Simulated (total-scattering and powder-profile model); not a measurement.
# How small crystallites broaden the lines of MnBi₁₂O₂₀

MnBi₁₂O₂₀, cubic, space group I23 (No. 197), a = 10.230 Å. The lines were simulated for Cu Kα₁ radiation with everything equal but the crystallites: large ones, ones of 30 nm and 12 nm, and ones with a microstrain of 0.1 %. The left panel shows the shape that the simulation gives one line, without its neighbours; the right one shows the widths of all lines.

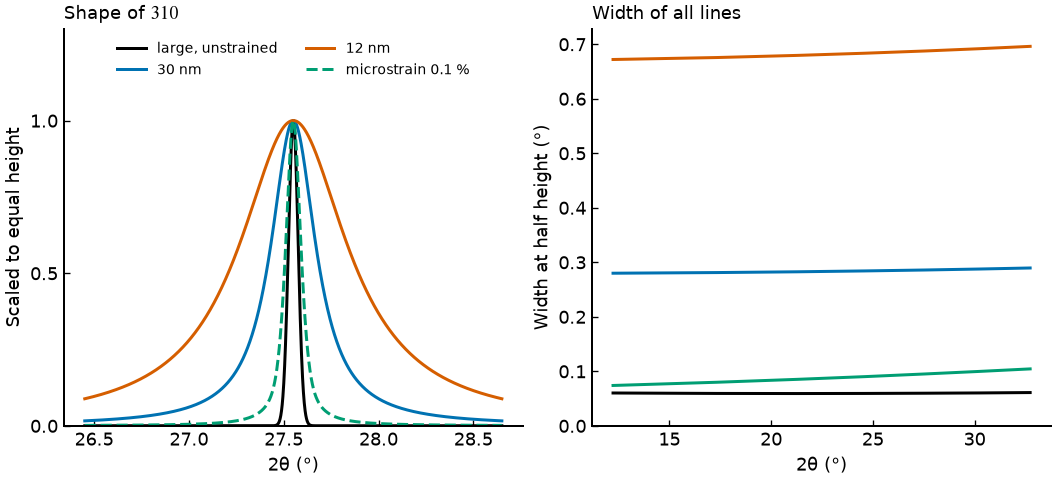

(310) at 27.6° is 0.060° wide for large, unstrained crystallites, which is the instrument's share, and 0.687° for crystallites of 12 nm. Scherrer's formula D = 0.9λ/(β cos θ), with the difference of 0.628° as β, gives 13.0 nm against the 12 nm put in; the two widths don't simply add, since the instrument's part is Gaussian and that of the size Lorentzian. Microstrain, a spread of the lattice constants, broadens lines by 4ε tan θ and so acts most at high angles (0.074° to 0.104° wide over this range at 0.1 %), while the size broadens them by 1/cos θ, nearly evenly at low angles. That difference tells the two apart.
